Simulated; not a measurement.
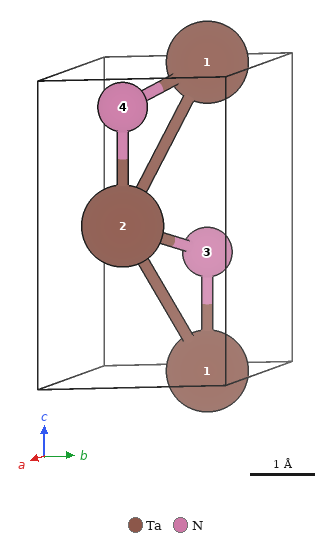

The structure (ball-and-stick view of the cell of the calculation, seen slightly off an axis; atoms are numbered from 1 in the order of the input). An atom can appear more than once, as a periodic image.

# Field-gradient calculation, with input and output: TaN

System: TaN (P6₃mc, 4 atoms in the cell).
Method: DFT, LDA, PAW with the program's default frozen-core files, scalar-relativistic, no spin polarisation.

The structure derives from an entry of the Crystallography Open Database. It belongs to a series of runs on one base structure; here: equal xx and yy strain of -1 %, PAW files. Figures and captions count atoms from 1; the log counts them from 0 in places.

**Output**
```
Ta: output.efg is read without spin–orbit coupling, which moves field gradients at and beside such atoms by some per cent and up to a factor of two; PAW files take it under magnetization.noncollinear and magnetization.spin_orbit
Engine: dft, x86_64-unknown-linux-gnu
Pseudopotentials: kind: paw
Pseudopotential: Ta, paw, valence charge 13, recommended cutoff 420 eV (normal), Ta.paw
Pseudopotential: N, paw, valence charge 5, recommended cutoff 420 eV (normal), N.paw
Functional definition: SPW92
  exchange = slater_x
  correlation = pw_c
Crystal: 4 atoms, lattice volume = 39.006 Å³
Basis set: ecut = 420 eV, 761 PW (Γ)
Bands: 22, of which v1, the nominal top of the filled ones, is band 18 counted from 1 (17 counted from 0)
Symmetry: 12 space group operations
Space group: P63mc (ITA 186), of the structure as read, at distance tolerance 3.4e-5 Å
k-points: 36 of 405 (time reversal used)
Non-local potential: Ta, projectors of the file, l = 0: 3, l = 1: 2, l = 2: 2, l = 3: 1
Non-local potential: N, projectors of the file, l = 0: 2, l = 1: 2, l = 2: 1
PAW form: soft (Blöchl's): semilocal exchange-correlation on the pseudo side does not see the compensation charge
PAW frozen core: Ta, regenerated for the run's functional, and the local potential with it (the file was generated under x = pbe(κ = 0.804, μ = 0.2195149727645171), c = pbe(β = 0.06672455060314922))
PAW frozen core: N, regenerated for the run's functional, and the local potential with it (the file was generated under x = pbe(κ = 0.804, μ = 0.2195149727645171), c = pbe(β = 0.06672455060314922))
PAW one-centre angular grid: Ta, 590 points (default); XC on 64 Gauss nodes
PAW one-centre angular grid: N, 110 points (default); XC on 64 Gauss nodes
Initial density: superposition of atomic densities (neutral atoms: chi_scale 0, normalization atom), corrected by the library's trained network
Initial wavefunctions: pseudopotential atomic-orbital guess
Functional: x = slater, c = lda
SCF iter   1: F=—  HF=-20111.762072 eV  |F-HF|=—  |Δ(HF+E_count)|=         —  Δρ=3.38e-2  dr2=4.32e-1  ethr=1.77e-3  ⟨swp⟩=5.9  Hψ=3761  notcnv=0
preconditioner: auto → Kerker (q_TF=auto, 2.692 Å⁻¹)  [metal: Δε(μ)=0.027 eV  Ē_g=10.162 eV  σ=0.030 eV  W_gap=0.22  n_scr=10 (ndim 8)  ℏωp=26.6 eV  f_vac=0.000  D(μ)=2.14/eV (n_scr^D=22)]
SCF iter   2: F=—  HF=-20111.650478 eV  |F-HF|=—  |Δ(HF+E_count)|=   1.12e-1  Δρ=8.81e-3  dr2=2.20e-2  ethr=1.20e-3  ⟨swp⟩=2.1  Hψ=1390  notcnv=0
SCF iter   3: F=—  HF=-20111.645154 eV  |F-HF|=—  |Δ(HF+E_count)|=   5.32e-3  Δρ=3.91e-3  dr2=3.29e-3  ethr=6.12e-5  ⟨swp⟩=2.0  Hψ=1199  notcnv=0
SCF iter   4: F=—  HF=-20111.644346 eV  |F-HF|=—  |Δ(HF+E_count)|=   8.08e-4  Δρ=5.11e-4  dr2=7.26e-5  ethr=9.15e-6  ⟨swp⟩=2.3  Hψ=1070  notcnv=0
SCF iter   5: F=—  HF=-20111.644332 eV  |F-HF|=—  |Δ(HF+E_count)|=   1.39e-5  Δρ=1.47e-4  dr2=5.74e-6  ethr=2.02e-7  ⟨swp⟩=2.0  Hψ=1136  notcnv=0
SCF iter   6: F=—  HF=-20111.644330 eV  |F-HF|=—  |Δ(HF+E_count)|=   1.22e-6  Δρ=2.28e-5  dr2=1.31e-7  ethr=1.59e-8  ⟨swp⟩=2.0  Hψ=1134  notcnv=0
SCF iter   7: F=-20111.644330 eV  HF=-20111.644330 eV  |F-HF|=9.20e-10  |Δ(HF+E_count)|=   6.95e-9  Δρ=2.51e-6  dr2=2.14e-9  ethr=2.78e-10  ⟨swp⟩=9.3  Hψ=5441  notcnv=0
SCF 1 converged in 7 iterations: F = -20111.644330 eV  dr2 = 2.14e-9
  greatest PAW one-centre occupation: 1.000 electrons in one spin orbital (limit 2), on the Ta atom at site 0 (counted from 0), in its partial waves of l = 0
```

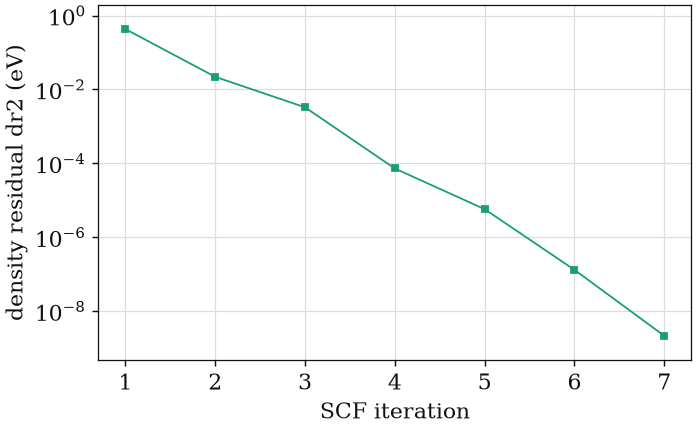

Convergence of the self-consistent field: density residual dr2 against the SCF iteration. The residual falls at every step.

```
SCF converged after 7 iterations
Free energy (F): -20111.644330 eV
Harris-Foulkes:  -20111.644330 eV  (|F-HF|=9.20e-10)
Internal energy: -20111.638071 eV  (E = F + TS)
E sigma→0 (E₀):  -20111.641201 eV
Entropy (-TS):   -0.006260 eV (-1.565 meV/atom)
Fermi energy:    22.827494 eV
--- Per-component energies (eV) ---
  E_band       = -42.654892
  E_kinetic    = 1046.724381
  E_local      = -1334.370471  (includes V_loc(G=0)·N_el)
  E_nonlocal   = 149.985838
  E_hartree    = 480.753493
  E_xc         = -566.040193
  E_vxc        = -577.107072  (∫ρ·V_xc dr)
  E_paw        = -16544.968082  (= ΣΔE_a)
  E_vpaw       = -289.394815  (= ΣTr[D̂ρ^β])
  E_aug_tail   = 0.000559  (compensation charges beyond the density's cutoff)
  E_ewald      = -3344.401490
  E_core_change = 0.677894  (= ΣΔE_core)
  E_smearing   = -0.006260  (= −TS)
  E_closure    = 0.000000  (closes the sum)
  Σ components = -20111.644330   (vs F -20111.644330, Δ=0.00e0)
--- Forces (eV/Å), atoms counted from 1 ---
  atom   1  Ta    -0.00000000    -0.00000000     2.83236134
  atom   2  Ta     0.00000000     0.00000000     2.83236134
  atom   3  N      0.00000000    -0.00000000    -2.83234987
  atom   4  N     -0.00000000     0.00000000    -2.83234987
  max |Σ_I F_I| component: 2.29e-5 eV/Å
--- Stress (GPa, compression-positive) ---
      144.041744       0.000000       0.000000
        0.000000     144.041744       0.000000
       -0.000000       0.000000     111.527512
  P = ⅓ Tr σ = 133.2037 GPa (1332.037 kbar)
--- PAW observables at the nuclei: V_zz in 10²¹ V/m², potentials from the cell's mean, atoms counted from 1 ---
  atom   1  Ta V_zz =   +14.396426   η = 0.0000   by run symmetry: allowed
            electrostatic potential = -14506.268161 V   contact ρ = 8123744.070920 e/Å³
  atom   2  Ta V_zz =   +14.396426   η = 0.0000   by run symmetry: allowed
            electrostatic potential = -14506.268161 V   contact ρ = 8123744.070920 e/Å³
  atom   3  N  V_zz =    +1.039947   η = 0.0000   by run symmetry: allowed
            electrostatic potential = -532.941905 V   contact ρ = 1391.493811 e/Å³
  atom   4  N  V_zz =    +1.039947   η = 0.0000   by run symmetry: allowed
            electrostatic potential = -532.941905 V   contact ρ = 1391.493811 e/Å³
--- Band table (eV; the first three rows and the last of 36) ---
  k-point 0: bands = ["-45.4202", "-45.3184", "-13.2555", "-12.1056", "-12.1056", "-11.9094", "-11.9094", "-11.8254", "3.6721", "5.3096", "13.8610", "13.8610", "14.1384", "14.8282", "14.8282", "15.2320", "21.9911", "21.9911", "22.6287", "25.0741", "25.5139", "25.5139"]
  k-point 1: bands = ["-45.4105", "-45.3282", "-13.1329", "-12.0871", "-12.0871", "-11.9788", "-11.9284", "-11.9284", "3.9205", "5.2557", "13.8989", "13.9221", "13.9221", "14.6995", "14.6995", "14.7162", "22.3637", "22.3637", "23.1552", "25.4158", "25.4158", "25.4696"]
  k-point 2: bands = ["-45.3852", "-45.3538", "-12.7999", "-12.3608", "-12.0385", "-12.0385", "-11.9779", "-11.9779", "4.4926", "5.0100", "13.6115", "13.8882", "14.1104", "14.1104", "14.4042", "14.4042", "23.3714", "23.3714", "24.2533", "24.6380", "24.6380", "25.2519"]
  k-point 35: bands = ["-45.2896", "-45.2896", "-13.2016", "-13.2016", "-12.7393", "-12.6207", "-12.1499", "-12.1499", "6.4436", "6.4436", "14.0765", "14.0765", "14.6383", "15.5575", "16.6554", "16.6554", "20.5237", "21.0171", "24.1572", "24.1572", "25.6668", "26.1290"]
```

**File rho_z.tsv**
```
# z_ang	rho[e/angstrom^3]
# format = dft-planar-average/11
# lattice	3.019501080	0.000000000	0.000000000
# lattice	-1.509750540	2.614964642	0.000000000
# lattice	0.000000000	0.000000000	4.940000000
# sites	4
# site	73	0.000000000	1.743309761	0.000000000
# site	73	1.509750540	0.871654881	2.470000000
# site	7	0.000000000	1.743309761	1.901900000
# site	7	1.509750540	0.871654881	4.371900000
0.000000	1.454026e0
0.137222	1.339195e0
0.274444	1.185474e0
0.411667	9.734783e-1
0.548889	7.287798e-1
0.686111	5.114401e-1
0.823333	3.695200e-1
0.960556	3.136221e-1
1.097778	3.245098e-1
1.235000	3.828671e-1
1.372222	4.884185e-1
1.509444	6.444538e-1
1.646667	8.476046e-1
1.783889	1.084341e0
1.921111	1.324197e0
2.058333	1.509765e0
2.195556	1.583951e0
2.332778	1.547318e0
2.470000	1.454026e0
2.607222	1.339195e0
2.744444	1.185474e0
2.881667	9.734783e-1
3.018889	7.287798e-1
3.156111	5.114401e-1
3.293333	3.695200e-1
3.430556	3.136221e-1
3.567778	3.245098e-1
3.705000	3.828671e-1
3.842222	4.884185e-1
3.979444	6.444538e-1
4.116667	8.476046e-1
4.253889	1.084341e0
4.391111	1.324197e0
4.528333	1.509765e0
4.665556	1.583951e0
4.802778	1.547318e0
```

**File v_z.tsv**
```
# z_ang	v_es[eV]	v_tot[eV]
# format = dft-planar-average/11
# xc	lda
# density_cutoff_ev	1680
# datasets	Ta=:simpson_from_first_knot:soft:shift=-2157381	N=:simpson_from_first_knot:soft:shift=-528844
# lattice	3.019501080	0.000000000	0.000000000
# lattice	-1.509750540	2.614964642	0.000000000
# lattice	0.000000000	0.000000000	4.940000000
# sites	4
# site	73	0.000000000	1.743309761	0.000000000
# site	73	1.509750540	0.871654881	2.470000000
# site	7	0.000000000	1.743309761	1.901900000
# site	7	1.509750540	0.871654881	4.371900000
0.000000	-1.247477e-1	-1.696492e1
0.137222	1.986028e0	-1.423721e1
0.274444	4.516760e0	-1.083490e1
0.411667	7.521236e0	-6.747604e0
0.548889	1.076207e1	-2.318782e0
0.686111	1.381975e1	1.847260e0
0.823333	1.645010e1	5.292950e0
0.960556	1.841566e1	7.633275e0
1.097778	1.944190e1	8.585015e0
1.235000	1.904714e1	7.758110e0
1.372222	1.698219e1	5.002648e0
1.509444	1.351878e1	6.687385e-1
1.646667	9.328571e0	-4.506702e0
1.783889	5.229337e0	-9.640290e0
1.921111	1.795513e0	-1.405807e1
2.058333	-6.038270e-1	-1.724760e1
2.195556	-1.716374e0	-1.881625e1
2.332778	-1.491902e0	-1.864747e1
2.470000	-1.247477e-1	-1.696492e1
2.607222	1.986028e0	-1.423721e1
2.744444	4.516760e0	-1.083490e1
2.881667	7.521236e0	-6.747604e0
3.018889	1.076207e1	-2.318782e0
3.156111	1.381975e1	1.847260e0
3.293333	1.645010e1	5.292950e0
3.430556	1.841566e1	7.633275e0
3.567778	1.944190e1	8.585015e0
3.705000	1.904714e1	7.758110e0
3.842222	1.698219e1	5.002648e0
3.979444	1.351878e1	6.687385e-1
4.116667	9.328571e0	-4.506702e0
4.253889	5.229337e0	-9.640290e0
4.391111	1.795513e0	-1.405807e1
4.528333	-6.038270e-1	-1.724760e1
4.665556	-1.716374e0	-1.881625e1
4.802778	-1.491902e0	-1.864747e1
```

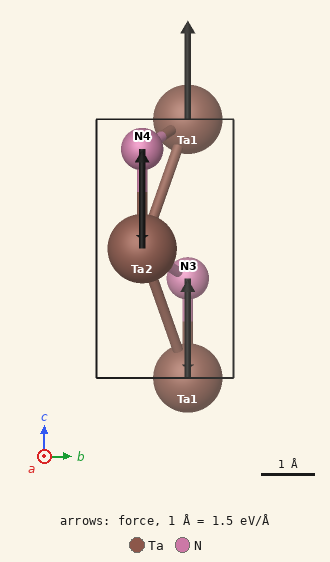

Forces on the atoms as black arrows (ball-and-stick view of the cell of the calculation, along the a axis; atoms are numbered from 1 in the order of the input). The largest act on Ta1, Ta2 (2.83 eV/Å); N3, N4 (2.83 eV/Å). The geometry is not a stationary point of this energy.

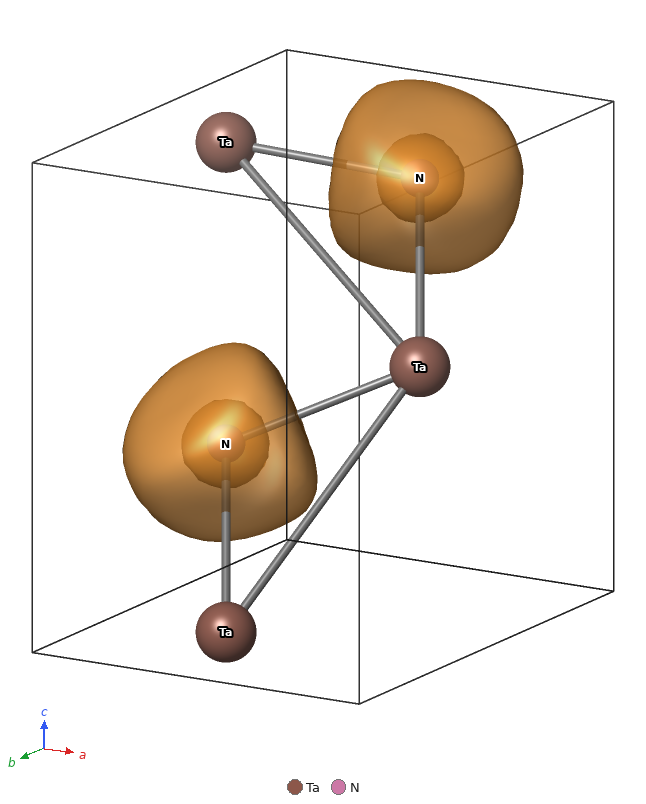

Isosurface of the ELF at 0.6 (orange), seen at an oblique angle. Only the valence region is drawn (cores and ρ < 0.01 e/Å³ removed). Sticks mark near contacts. The outline is the cell set on symmetry axes. Along the contacts the grid gives the following. Ta–N (1.83 Å): the ELF peaks at about 0.80 in the valence shell of N, 0.6 Å from its nucleus, and drops to about 0.30 between the two atoms. Ta–Ta (3.02 Å): the ELF is about 0.45 at the midpoint (no localised pair between them). Core electrons are frozen (PAW), so the fields are smoothed inside the atomic spheres.

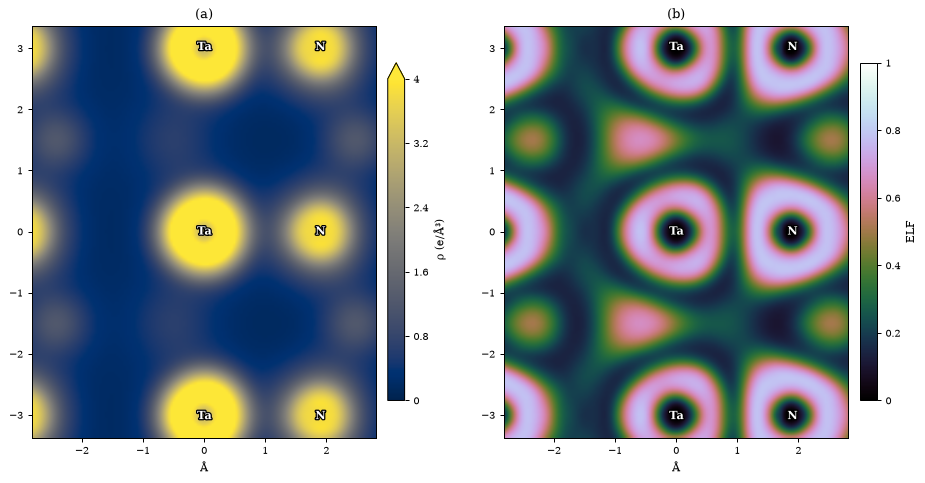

(a) valence pseudo-density; (b) ELF on the (11̄0) plane of the conventional cell. Ta–Ta (3.02 Å): ρ at the midpoint is about 0.46 e/Å³; the ELF is about 0.45 at the midpoint (no shared electron pair). Ta–N (1.90 Å): the density is about 1.2 e/Å³ at the midpoint; the ELF peaks at about 0.80 in the valence shell of N, 0.6 Å from its nucleus, and drops to about 0.30 between the two atoms (a polar contact without a shared pair, in a metal). Away from the nuclei the density in this plane falls to 0.18 e/Å³ at its lowest. The strong features right at Ta lie inside the PAW spheres (semicore, d or f shells) and say nothing about bonding.

This output came from the following input.

**Input**
```yaml
crystal:
  lattice:
    - [3.0195010796, 0.0, 0.0]
    - [-1.5097505398, 2.6149646417, 0.0]
    - [0.0, 0.0, 4.94]
  atoms:
    - { symbol: Ta, position: [0.3333333333, 0.6666666667, 0.0] }
    - { symbol: Ta, position: [0.6666666667, 0.3333333333, 0.5] }
    - { symbol: "N", position: [0.3333333333, 0.6666666667, 0.385] }
    - { symbol: "N", position: [0.6666666667, 0.3333333333, 0.885] }
kpoints:
  mp_grid: { grid: [9, 9, 5] }
scf:
  occupations: { method: fermi_dirac, width: 0.03 }
hamiltonian:
  xc: lda
  pseudopotentials: { kind: paw }
output:
  forces: true
  stress: true
  eigenvalues: true
  efg: { contact_densities: true }
  write_density: true
  write_potential: true
  elf: true
  volumetric_format: npy
```

Launch command:
```bash
dft run input.yaml --threads 1 --pin off --max-ram 4096MiB --backend cpu --events-out ev --progress --plain --runs-dir out
```

**Results in brief**

| quantity | value |
| --- | --- |
| outcome | converged |
| space group (tolerance 0.01 Å) | P6₃mc (186) |
| electrons treated | 36 |
| free energy | −20111.6443 eV |
| Fermi energy | 22.827 eV |
| pressure | 133.20 GPa |
| field gradient V_zz (10²¹ V/m²) | Ta 14.40, Ta 14.40, N 1.04, N 1.04 |
| largest force (length of the vector) | 2.832 eV/Å |
| hardware | 1 thread of AMD EPYC (Zen 3), 16 GiB of memory available, shared host |
| wall time | 5.2 s |
| peak memory | 0.43 GiB |

**Remarks**

The program warns: the field gradients leave out spin–orbit coupling. Spin–orbit coupling is left out, which matters for Ta. The cell is under a pressure of 133 GPa at this level, so it is not at its equilibrium volume.
